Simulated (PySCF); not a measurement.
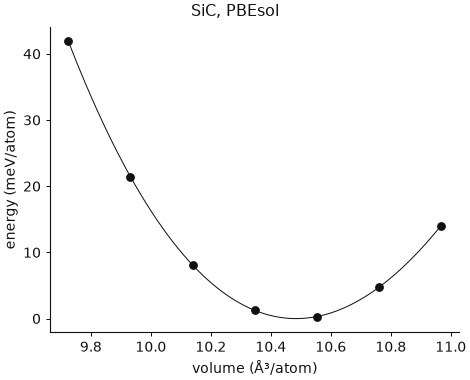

The plot gives the computed energy against volume for SiC, space group F-43m (No. 216).

Cell as given: a = 3.082 Å, b = 3.082 Å, c = 3.082 Å, α = 60.00°, β = 60.00°, γ = 60.00°; 2 atoms.

Calculation (PySCF 2.14.0): periodic DFT in Gaussian orbitals, no spin polarisation; energies at scaled volumes of the given cell, shape and fractions fixed, counted from the fit's minimum, third-order Birch-Murnaghan fit. Level: PBEsol.

```csv
setting,value
k mesh,3×3×3
occupations,Fermi–Dirac
smearing width,0.05 eV
potentials,DZVP MOLOPT SR/GTH PBE
density cutoff,168 Ha
program settings,"basis C DZVP-MOLOPT-SR-GTH-q4, basis Si DZVP-MOLOPT-SR-GTH-q4"
```

**How stiff is the solid, and where is its volume at rest?**

A third-order Birch–Murnaghan fit gives V0 = 10.48 Å³/atom, B0 = 217 GPa and B′ = 3.8.

Limits of the calculation: coarse k mesh.

Cost: the PySCF run behind this (2 atoms in its input) took 31 min (wall time) on 4 threads of Intel Xeon at 2.5 GHz (Skylake/Cascade Lake). The host was shared with other jobs.
